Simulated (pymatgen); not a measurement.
# Ca₅Au₂ with part of its Ca replaced by Mg

Ca₅Au₂ in the monoclinic space group C2/c, a = 16.857 Å, b = 6.809 Å, c = 7.746 Å and β = 97.3°. Kinematic patterns for neutrons of 1.225 Å, with 40 % of the Ca atoms replaced at random by Mg. Each pattern is scaled to its strongest line.

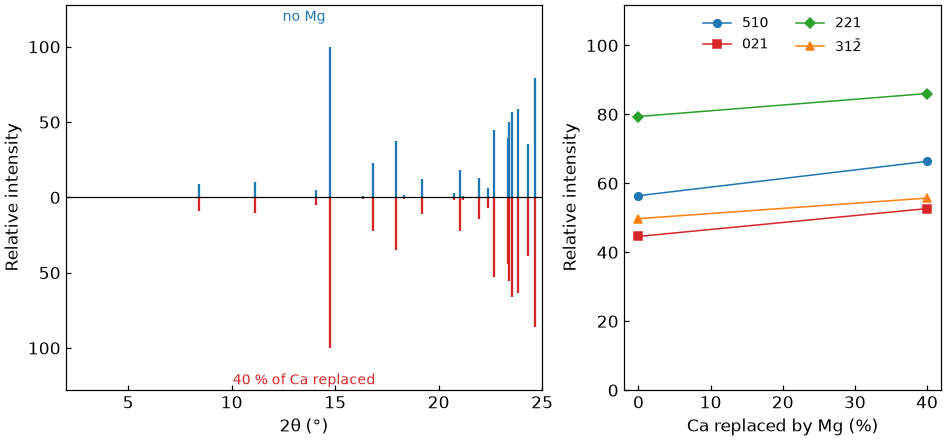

(510) at 23.55° changes most, from 56 % of the strongest line to 66 %. For neutrons Ca has a scattering length of 4.7 fm and Mg one of 5.4 fm, so the site's average goes to 5.0 fm. The cell was kept fixed, so the lines stay where they are; in a real solid solution the lattice constants would change too and shift them.

Unless a measurement is named, the values are calculated.

Wall times of the underlying runs (pymatgen, neutron powder pattern, Ca5Au2): 2 runs, 1.9 to 2 s each, on 1 thread of Intel Xeon 6975P-C (Granite Rapids), shared host.
